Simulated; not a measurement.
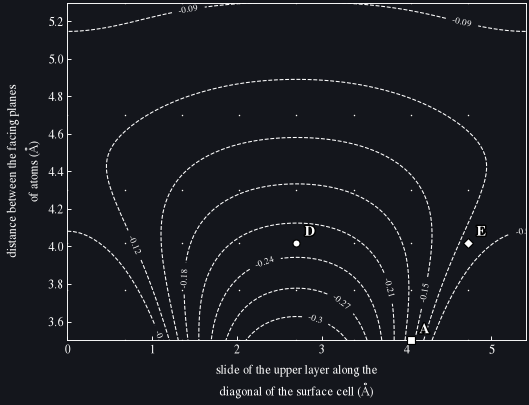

A bilayer of two SnO sheets (8 atoms in the cell). The upper layer of a bilayer is slid along a line and lifted, both layers rigid. First axis: slide of the upper layer along the diagonal of the surface cell, from Sn5 above Sn4. Second axis: distance between the facing planes of atoms. The grid has 8 × 6 points; 30 points were computed and 18 follow by symmetry. Points are written as (first, second). Energies: J/m², counted from the two layers apart. Level of theory: DFT PBE+D3(BJ), scalar-relativistic, plane waves, PAW. Settings: cutoff 420 eV, k-mesh 7×7×1, gaussian smearing 0.05 eV, no spin polarisation.

Drawn: contour lines labelled in J/m² (none above −0.09), dots at the grid points, lettered points. Between grid points the surface is interpolated.

What kind of point is each of D, E: minimum, saddle, maximum or slope?

D: on a slope; E: on a slope. (In these two coordinates alone; a stationary point may lie a little off the grid point.)

Rank the lettered points by energy, lowest first.

D (−0.227 J/m²), A (−0.162 J/m²), E (−0.111 J/m²).

PAW datasets: the set soft_1.

The run behind this (8 atoms in its input) took 13 min of wall time on 2 threads of Arm Neoverse N1. Command: `dft run input.yaml --threads 2 --pin off --max-ram 6144MiB --backend cpu --events-out ev --progress --plain --runs-dir out`. The host was shared with other jobs. The program was a development build.
